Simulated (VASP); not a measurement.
# Electron bands of SrTiO₃ by PBEsol and TB-mBJ

Tausonite (SrTiO₃), cubic, space group Pm3̄m (No. 221), with a = 3.896 Å. The same cell and path were run with PBEsol and TB-mBJ in VASP. Each set has its zero at its own valence-band top.

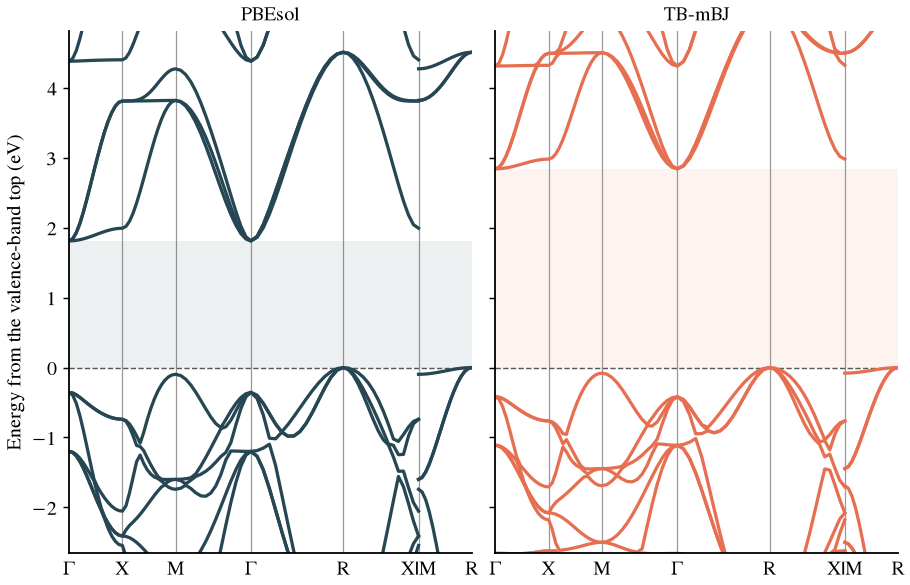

| functional | gap on the path (eV) | smallest vertical gap (eV) | valence top | conduction bottom |
| --- | --- | --- | --- | --- |
| PBEsol | 1.81 | 2.17 | R | Γ |
| TB-mBJ | 2.84 | 3.26 | R | Γ |

TB-mBJ gives the widest gap on this path, 2.84 eV, and PBEsol the narrowest, 1.81 eV: 1.03 eV apart. Both band edges stay at the same points.

Values given without a source come from calculations.

Run times and hardware (VASP, SCF and bands, SrTiO3, 5 atoms, k-mesh 6×6×6, cutoff 520 eV), all on 4 MPI ranks of AMD EPYC 7R43 (Zen 3), shared host:

| level | wall time |
| --- | --- |
| PBEsol | 65 s |
| TB-mBJ | 93 s |
